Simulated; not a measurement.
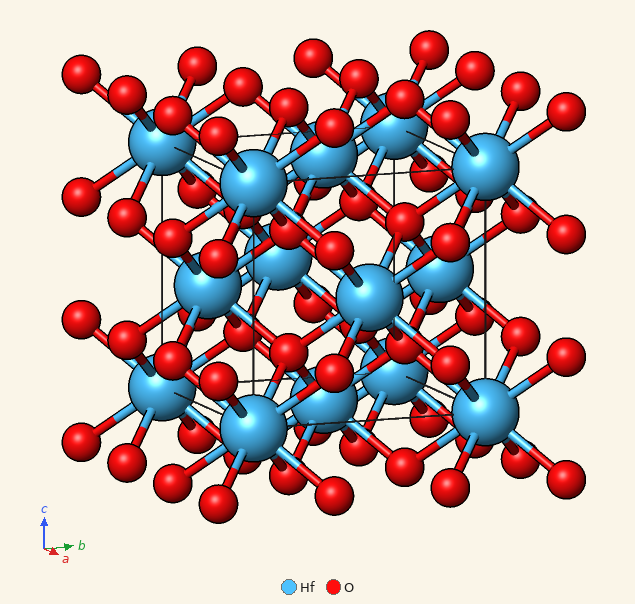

View slightly off an axis, drawn as a ball-and-stick model. The conventional unit cell is drawn as a box. Periodic images bonded to atoms of the box are shown as well.

HfO2, space group Fm-3m (No. 225), a = 4.91 Å, b = 4.91 Å, c = 4.91 Å, α = 90.00°, β = 90.00°, γ = 90.00°.

Calculation details: DFT PBE, scalar-relativistic, plane waves, PAW; plane waves up to 420 eV, k-points about 0.27 Å⁻¹ apart, no spin polarisation.

### Does it come out as a metal, or with a gap?

An insulator at this level, with a gap of 4.01 eV on the k-mesh (the true edges may lie between mesh points, so the gap can be somewhat smaller).

Starting structure: a structure as deposited in the Crystallography Open Database. It was relaxed with DFT PBE, scalar-relativistic, plane waves, PAW under a constraint or pressure on the cell, so some stress remains.

At this level of theory the cell isn't at rest (compressed, at 35 GPa), so its distances can differ from those at equilibrium, the more so the softer the solid.

Timing: the PBE cell relaxation behind this (3 atoms in its input) took 6.1 s on one thread of Intel Xeon Platinum 8488C (Sapphire Rapids), with a peak memory of 0.38 GiB. The host was shared, so the time is rough. The program was a development build.
